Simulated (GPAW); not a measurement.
# Ca3GeO (Pm-3m): the O K absorption edge, part 2 of 3

Aim: the near-edge shape at the O K edge of Ca3GeO (Pm-3m), and what the core hole does to it.

GPAW 26.7.0; X-ray absorption from dipole matrix elements to empty bands, plane-wave PAW LDA.

So far. Step 2 (Ground state of the crystal): The mesh shows no gap, so the system is treated as a metal and the core electron is put at the Fermi level (neutral cell). Step 3 (Spectrum without a core hole, O atom 5): Main maxima below 24 eV (height): 1.8 eV (1.56), 5.5 eV (3.00), 8.0 eV (1.63) and 14.9 eV (0.94). A K edge sees empty p states on the absorber.

### 5. Spectrum with XCH, O atom 5

The holes are 6.7 Å apart. In GPAW the data set carries the hole's charge, so charge=0 means a charged cell and charge=-1 a neutral one. The excited electron is kept in the cell, where it fills the lowest empty states and screens the hole. After the field has converged, empty bands are computed with the density fixed and the dipole matrix elements are summed.

The input, xas.py:

```python
import numpy as np
from ase import Atoms
from ase.parallel import parprint, paropen
from gpaw import GPAW, PW, FermiDirac, Mixer, MixerDif, setup_paths
from gpaw.test import gen
setup_paths.insert(0, '.')
gen('O', name='fch1s', xcname='LDA', corehole=(1, 0, 1), write_xml=True)
from gpaw.mpi import world
world.barrier()

atoms = Atoms('Ge2Ca6O2',
    cell=[[4.728, 0, 4.728],
     [0, 4.728, 4.728],
     [-4.728, 0, 4.728]],
    scaled_positions=[[0, 0, 0],
     [0.5, 0, 0.5],
     [0.5, 0, 0],
     [0, 0, 0.5],
     [0, 0.5, 0],
     [0.5, 0.5, 0.5],
     [0, 0.5, 0.5],
     [0.5, 0.5, 0],
     [0.25, 0.5, 0.75],
     [0.75, 0.5, 0.25]],
    pbc=True)
atoms.calc = calc = GPAW(legacy_gpaw=True, mode=PW(500, force_complex_dtype=True), xc='LDA', setups={8: 'fch1s'},
    kpts={'size': (5, 5, 5), 'gamma': True}, occupations=FermiDirac(0.1),
    charge=-1, mixer=Mixer(0.1, 5, 50), maxiter=150,
    convergence={'density': 0.0001, 'eigenstates': 1e-6}, txt='scf.txt')
energy = atoms.get_potential_energy() + calc.get_reference_energy()
ef = calc.get_fermi_level()
out = dict(energy=energy, fermi=ef, forces=atoms.get_forces().tolist())
parprint(f'all-electron energy {energy:.4f} eV, Fermi level {ef:.4f} eV')
ev = np.array([[calc.get_eigenvalues(k, s) for k in range(len(calc.get_ibz_k_points()))] for s in range(calc.get_number_of_spins())])
out['homo'], out['lumo'], out['counts'] = ev[ev < ef].max(), ev[ev > ef].min(), sorted(set((ev < ef).sum((0, 2)).tolist()))
out['filled'] = (ev[:, 0] < ef).sum(1).tolist()

from ase.units import Ha
from gpaw.xas import dipole_matrix_elements
nb = int(calc.get_number_of_electrons() / 2) + 128
top, nb = nb, nb + 8 + nb // 12
nscf = calc.fixed_density(kpts={'size': (7, 7, 7), 'gamma': True}, nbands=nb,
    convergence={'bands': top, 'eigenstates': 5e-3}, maxiter=60, txt='nscf.txt')
cell = atoms.cell.array
ops = [cell.T @ U.T @ np.linalg.inv(cell.T) for U in nscf.wfs.kd.symmetry.op_scc]
E = np.arange(-6, 34, 0.1)
fwhm = np.interp(E, [4, 25], [0.9, 3.5])
Y, X, zero, highest = 0, 0, 1e9, 1e9
for spin in range(nscf.get_number_of_spins()):
    wfs = nscf.wfs
    mine = wfs.bd.get_slice()  # this rank's bands
    A = dipole_matrix_elements(wfs.setups[8])
    eps = np.zeros((wfs.kd.nibzkpts, nb))
    d = np.zeros((3, A.shape[1], wfs.kd.nibzkpts, nb), complex)
    for kpt in wfs.kpt_u:
        if kpt.s == spin and 8 in kpt.P_ani:
            eps[kpt.k, mine] = kpt.eps_n * Ha
            d[:, :, kpt.k, mine] = (kpt.weight * wfs.nspins / 2) ** 0.5 * np.inner(A, kpt.P_ani[8])
    world.sum(eps)
    world.sum(d)
    T = np.einsum('amkn,bmkn->abkn', d, d.conj()).real
    T = sum(np.einsum('ai,ijkn,bj->abkn', R, T, R) for R in ops) / len(ops)
    empty = eps > ef
    zero, highest = min(zero, eps[empty].min()), min(highest, eps[:, top - 1].min())
    lines = [(eps, T, empty)] if spin == 0 else lines + [(eps, T, empty)]
for eps, T, empty in lines:
    f = np.einsum('aakn->akn', T).reshape(3, -1)
    x = eps.ravel() - zero
    w = np.interp(x, E, fwhm) / 2.35482
    g = np.exp(-0.5 * ((E[:, None] - x) / w) ** 2) / (w * (2 * np.pi) ** 0.5)
    Y = Y + (f * empty.ravel()) @ g.T
    X = X + (f * ~empty.ravel()) @ g.T
out.update(E=E.round(2).tolist(), xas=Y.tolist(), xes=X.tolist(), zero=zero, valid=highest - zero, nk=len(eps), nb=nb)
for i in range(0, len(E), 10):
    parprint(f'{E[i]:7.2f}', *(f'{v:10.3e}' for v in Y[:, i]))
import json
with paropen('out.json', 'w') as f:
    json.dump(out, f)
```

Started as:

```console
> OMP_NUM_THREADS=1 mpirun -n 4 gpaw python xas.py
```

Numbers of over 12 decimals in the logs are rounded to 6 here.

Output:

```text
Input parameters:
  charge: -1
  convergence: {density: 0.0001,
                eigenstates: 1e-06}
  kpts: {gamma: True,
         size: (5, 5, 5)}
  maxiter: 150
  mixer: {backend: pulay,
          beta: 0.1,
          method: separate,
          nmaxold: 5,
          weight: 50}
  mode: {ecut: 500.0,
         force_complex_dtype: True,
         name: pw}
  occupations: {fixmagmom: False,
                name: fermi-dirac,
                width: 0.1}
  setups: {8: fch1s}

Initialize ...

[... PAW data sets ...]

Reference energy: -228339.261966  # eV

Spin-paired calculation

[... convergence settings ...]
Symmetries present (total): 24
  [... symmetry matrices ...]

125 k-points: 5 x 5 x 5 Monkhorst-Pack grid
10 k-points in the irreducible part of the Brillouin zone
       k-points in crystal coordinates                weights
   0:     0.00000000    0.00000000    0.00000000          1/125
   1:     0.20000000    0.20000000    0.00000000          8/125
   2:     0.20000000    0.20000000    0.20000000          6/125
   3:     0.40000000    0.20000000    0.00000000         12/125
   4:     0.40000000    0.20000000    0.40000000         24/125
   5:     0.40000000    0.40000000   -0.40000000         12/125
   6:     0.40000000    0.40000000   -0.20000000         24/125
   7:     0.40000000    0.40000000    0.00000000          8/125
   8:     0.40000000    0.40000000    0.20000000         24/125
   9:     0.40000000    0.40000000    0.40000000          6/125

Wave functions: Plane wave expansion
  Cutoff energy: 500.000 eV
  Number of coefficients (min, max): 5329, 5392
  Pulay-stress correction: 0.000000 eV/Ang^3 (de/decut=0.000000)
  Using FFTW library
  Wavefunction extrapolation:
    Improved wavefunction reuse through dual PAW basis

Occupation numbers: Fermi-Dirac:
  width: 0.1000  # eV

Eigensolver
   Davidson(niter=2)

Densities:
  Coarse grid: 35*35*35 grid
  Fine grid: 70*70*70 grid
  Total Charge: 0.000000

Density mixing:
  Method: separate
  Backend: pulay
  Linear mixing parameter: 0.1
  old densities: 5
  Width of damping distribution: 1.1
  Damping of long wavelength oscillations: 50

[... Hamiltonian set-up ...]
Number of atoms: 10
Number of atomic orbitals: 46
Number of bands in calculation: 46
Number of valence electrons: 81
Bands to converge: occupied

... initialized

Initializing position-dependent things.

Density initialized from atomic densities
Creating initial wave functions:
  46 bands from LCAO basis set

         O    Ca    O

         Ca         Ca
             Ge

              Ca
       Ca         Ca

             Ge

Atomic positions and initial magnetic moments

Positions:
   0 Ge     0.000000    0.000000    0.000000    ( 0.0000,  0.0000,  0.0000)
   1 Ge     0.000000    0.000000    4.728000    ( 0.0000,  0.0000,  0.0000)
   2 Ca     2.364000    0.000000    2.364000    ( 0.0000,  0.0000,  0.0000)
   3 Ca    -2.364000    0.000000    2.364000    ( 0.0000,  0.0000,  0.0000)
   4 Ca     0.000000    2.364000    2.364000    ( 0.0000,  0.0000,  0.0000)
   5 Ca     0.000000    2.364000    7.092000    ( 0.0000,  0.0000,  0.0000)
   6 Ca    -2.364000    2.364000    4.728000    ( 0.0000,  0.0000,  0.0000)
   7 Ca     2.364000    2.364000    4.728000    ( 0.0000,  0.0000,  0.0000)
   8 O     -2.364000    2.364000    7.092000    ( 0.0000,  0.0000,  0.0000)
   9 O      2.364000    2.364000    7.092000    ( 0.0000,  0.0000,  0.0000)

Unit cell:
           periodic     x           y           z      points  spacing
  1. axis:    yes    4.728000    0.000000    4.728000    35     0.1560
  2. axis:    yes    0.000000    4.728000    4.728000    35     0.1351
  3. axis:    yes   -4.728000    0.000000    4.728000    35     0.1560

  Lengths:   6.686402   6.686402   6.686402
  Angles:   60.000000  90.000000  60.000000

Effective grid spacing dv^(1/3) = 0.1702

iter:   1   -73.500558
iter:   2   -71.195215   -0.36  -1.13
iter:   3   -67.723269   -0.60  -1.23
iter:   4   -67.513229   -1.21  -1.41
iter:   5   -67.443630   -1.86  -1.51
iter:   6   -67.429387   -1.81  -1.83
iter:   7   -67.396073   -2.18  -2.26
iter:   8   -67.403918c  -2.43  -2.44
iter:   9   -67.415703c  -2.57  -2.65
iter:  10   -67.417796c  -2.88  -2.78
iter:  11   -67.422577c  -2.97  -3.09
iter:  12   -67.424686c  -3.41  -3.06
iter:  13   -67.426842c  -3.29  -3.03
iter:  14   -67.427823c  -3.64  -2.96
[...]
iter:  22   -67.446003c  -4.18  -3.41
iter:  23   -67.446034c  -4.47  -3.88
iter:  24   -67.446103c  -4.91  -3.75
iter:  25   -67.446130c  -5.08  -4.14c
iter:  26   -67.446143c  -5.32  -4.21c
iter:  27   -67.446156c  -5.29  -4.59c
iter:  28   -67.446168c  -5.23  -4.63c
iter:  29   -67.446181c  -5.34  -4.71c
iter:  30   -67.446186c  -5.66  -4.99c
iter:  31   -67.446189c  -5.72  -5.13c
iter:  32   -67.446193c  -5.55  -5.23c
iter:  33   -67.446196c  -5.78  -5.38c
iter:  34   -67.446198c  -5.85  -5.38c
iter:  35   -67.446200c  -5.67  -5.31c
iter:  36   -67.446201c  -5.98  -5.26c
iter:  37   -67.446202c  -6.07c -5.17c

Converged after 37 iterations.

Dipole moment: (-0.571071, -0.000000, -0.000000) |e|*Ang

Energy contributions relative to reference atoms: (reference = -228339.261966)

Kinetic:        +46.551403
Potential:      -29.831441
External:        +0.000000
XC:             -80.315964
Entropy (-ST):   -0.140998
Local:           -3.779702
SIC:             +0.000000
--------------------------
Free energy:    -67.516701
Extrapolated:   -67.446202

Showing only first 2 kpts
 Kpt  Band  Eigenvalues  Occupancy
  0    38      6.23203    1.99896
  0    39      6.23204    1.99896
  0    40      6.28181    1.99829
  0    41      6.28198    1.99828

  1    38      5.47814    2.00000
  1    39      5.47821    2.00000
  1    40      6.79299    1.75070
[...]
Fermi level: 6.98791

No gap
No difference between direct/indirect transitions

Forces in eV/Ang:
  0 Ge    0.00000    0.00000    0.00000
  1 Ge   -0.00000    0.00000    0.00000
  2 Ca    0.00000   -0.91419    0.00000
  3 Ca    0.00000    0.91419    0.00000
  4 Ca   -0.91419    0.00000    0.00000
  5 Ca    0.91419    0.00000   -0.00000
  6 Ca    0.00000   -0.00000   -0.91419
  7 Ca    0.00000    0.00000    0.91419
  8 O     0.00000    0.00000   -0.00000
  9 O    -0.00000    0.00000    0.00000
Scalar-relativistic atomic LDA calculation for O (Oxygen, Z=8)
Core hole in 1s state (1s occupation: 1.0)
300 radial gridpoints.
|------------------------------------------------|
|------------------------------------------------|
[... the atom generator's iteration count ...]

Energy contributions:
-------------------------
Kinetic:      +54.046737
XC:            -5.876031
Potential:   -102.458324
-------------------------
Total:        -54.287618

state      eigenvalue         ekin         rmax
-----------------------------------------------
1s^1.0 :   -21.731873    30.611423        0.127
2s^2.0 :    -1.594915     4.066245        0.801
2p^4.0 :    -1.067100     3.825706        0.682
-----------------------------------------------
(units: Bohr and Hartree)

Generating PAW setup
Kinetic energy of the core from tauc = 30.636371
Cutoffs:
rc(s)=1.300
rc(p)=1.130
rc(d)=1.170
rc(vbar)=1.300
rc(comp)=1.260
rc(nct)=1.300

Kinetic energy of the core states: 30.611423
Charge: 1.0
Core electrons: 1.0
Valence electrons: 6.0
Pseudo-core charge: 0.000198
Shape function alpha=6.299
Pseudo-electron charge 5.280306
state    eigenvalue         norm
--------------------------------
2s(2) :    -1.594915     1.065643
*s    :    -0.594915
2p(4) :    -1.067100     0.787205
*p    :    -0.067100
*d    :     0.000000
--------------------------------

Diagonalizing with gridspacing h=0.050

state   all-electron     PAW
-------------------------------
2s:      -1.594915    -1.596334
2p:      -1.067100    -1.073375
*d:                   -0.060686
*f:                   -0.013559
-------------------------------
all-electron energy -228406.7082 eV, Fermi level 6.9879 eV
[...]
31.00  4.711e-05  4.711e-05  4.711e-05
  32.00  4.423e-05  4.423e-05  4.423e-05
  33.00  3.818e-05  3.818e-05  3.818e-05
```

It took 80 s on 4 MPI ranks of Intel Xeon Platinum 8488C (Sapphire Rapids), shared host; peak memory 0.42 GiB; 5.3 min of CPU time.

The O K spectrum, O atom 5, excited-electron core hole (neutral cell) (energy from the lowest empty level; intensity scaled to a mean of 1 over the first 20 eV):

```csv
E (eV),intensity
-2.0,0.00
-0.5,0.10
1.0,1.90
2.5,0.83
4.0,2.90
5.5,0.93
7.0,1.18
8.5,0.27
10.0,0.46
11.5,0.65
13.0,0.90
14.5,0.98
16.0,0.78
17.5,0.71
19.0,0.81
20.5,1.05
22.0,1.07
23.5,1.01
25.0,0.90
26.5,0.85
```

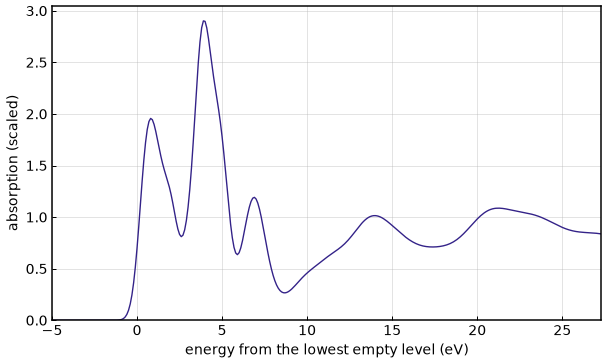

The O K edge, O atom 5, excited-electron core hole (neutral cell): main maxima at 0.8, 3.9 and 6.9 eV.

Main maxima below 24 eV (height): 0.8 eV (1.96), 3.9 eV (2.90), 6.9 eV (1.19), 14.0 eV (1.01) and 21.2 eV (1.09). 

The total-energy difference is 535.37 eV. One term is added: -8.83 eV, since the hole is spin-paired here and a spin-polarised one costs that much less in the free atom (computed apart). The photon energy is then 526.54 eV. The functional leaves an error in such absolute values: in the free atom LDA prices this hole 4.1 eV below PBE (computed apart), and PBE is itself good to a few eV.

### 6. Cell without a hole, the energy reference

The cell changes for the next run, so it gets a reference energy of its own.

The input, scf.py:

```python
import numpy as np
from ase import Atoms
from ase.parallel import parprint, paropen
from gpaw import GPAW, PW, FermiDirac, Mixer, MixerDif, setup_paths
from gpaw.test import gen
setup_paths.insert(0, '.')
gen('O', name='nch1s', xcname='LDA', corehole=(1, 0, 0), write_xml=True)
from gpaw.mpi import world
world.barrier()

atoms = Atoms('GeCa3O',
    cell=[[4.728, 0, 0],
     [0, 4.728, 0],
     [0, 0, 4.728]],
    scaled_positions=[[0, 0, 0],
     [0.5, 0, 0.5],
     [0, 0.5, 0.5],
     [0.5, 0.5, 0],
     [0.5, 0.5, 0.5]],
    pbc=True)
atoms.calc = calc = GPAW(legacy_gpaw=True, mode=PW(500, force_complex_dtype=True), xc='LDA', setups={4: 'nch1s'},
    kpts={'size': (5, 5, 5), 'gamma': True}, occupations=FermiDirac(0.1),
    charge=0, mixer=Mixer(0.1, 5, 50), maxiter=150,
    convergence={'density': 0.0001, 'eigenstates': 1e-6}, txt='scf.txt')
energy = atoms.get_potential_energy() + calc.get_reference_energy()
ef = calc.get_fermi_level()
out = dict(energy=energy, fermi=ef, forces=atoms.get_forces().tolist())
parprint(f'all-electron energy {energy:.4f} eV, Fermi level {ef:.4f} eV')
ev = np.array([[calc.get_eigenvalues(k, s) for k in range(len(calc.get_ibz_k_points()))] for s in range(calc.get_number_of_spins())])
out['homo'], out['lumo'], out['counts'] = ev[ev < ef].max(), ev[ev > ef].min(), sorted(set((ev < ef).sum((0, 2)).tolist()))
out['filled'] = (ev[:, 0] < ef).sum(1).tolist()
import json
with paropen('out.json', 'w') as f:
    json.dump(out, f)
```

Started as:

```console
> OMP_NUM_THREADS=1 mpirun -n 4 gpaw python scf.py
```

Output:

```text
Input parameters:
  convergence: {density: 0.0001,
                eigenstates: 1e-06}
  kpts: {gamma: True,
         size: (5, 5, 5)}
  maxiter: 150
  mixer: {backend: pulay,
          beta: 0.1,
          method: separate,
          nmaxold: 5,
          weight: 50}
  mode: {ecut: 500.0,
         force_complex_dtype: True,
         name: pw}
  occupations: {fixmagmom: False,
                name: fermi-dirac,
[...]
2s(2) :    -0.872866     1.079797
*s    :     0.127134
2p(4) :    -0.337925     0.876472
*p    :     0.662075
*d    :     0.000000
--------------------------------

Diagonalizing with gridspacing h=0.050

state   all-electron     PAW
-------------------------------
2s:      -0.872866    -0.873954
2p:      -0.337925    -0.341740
*d:                    0.050276
*f:                    0.077289
-------------------------------
all-electron energy -114471.0184 eV, Fermi level 6.2241 eV
[key lines of the parts left out:]
Converged after 16 iterations.
Dipole moment: (-0.000000, -0.000000, -0.000000) |e|*Ang
Free energy:    -26.058859
Fermi level: 6.22407
```

Elapsed: 5.4 s, on 4 MPI ranks; peak memory 0.18 GiB; 20 s of CPU time.

Reference energy: -114471.018 eV with the cores included.

(Part 2 of 3 ends here.)

[Banner, clock and machine lines of the logs are left out without a mark of their own.]

[Logs are printed without paths, hosts, clocks, repeated set-up lines and the standing remarks that a program may print on its own settings, such as how far it seeks lower states.]

[Hosts, paths, dates, database ids (printed as entryN), source tags and the programs' standing remarks are cut or masked in the printed files.]

[Lists of maxima count a maximum above −3 eV only where it reaches 4 % of the highest in the window and stands out from its surroundings by 2 % of it (1.5 % where it reaches 55 %); shoulders and weaker maxima are passed over, and of the rest the first, up to two pre-edge ones and the few strongest are named.]
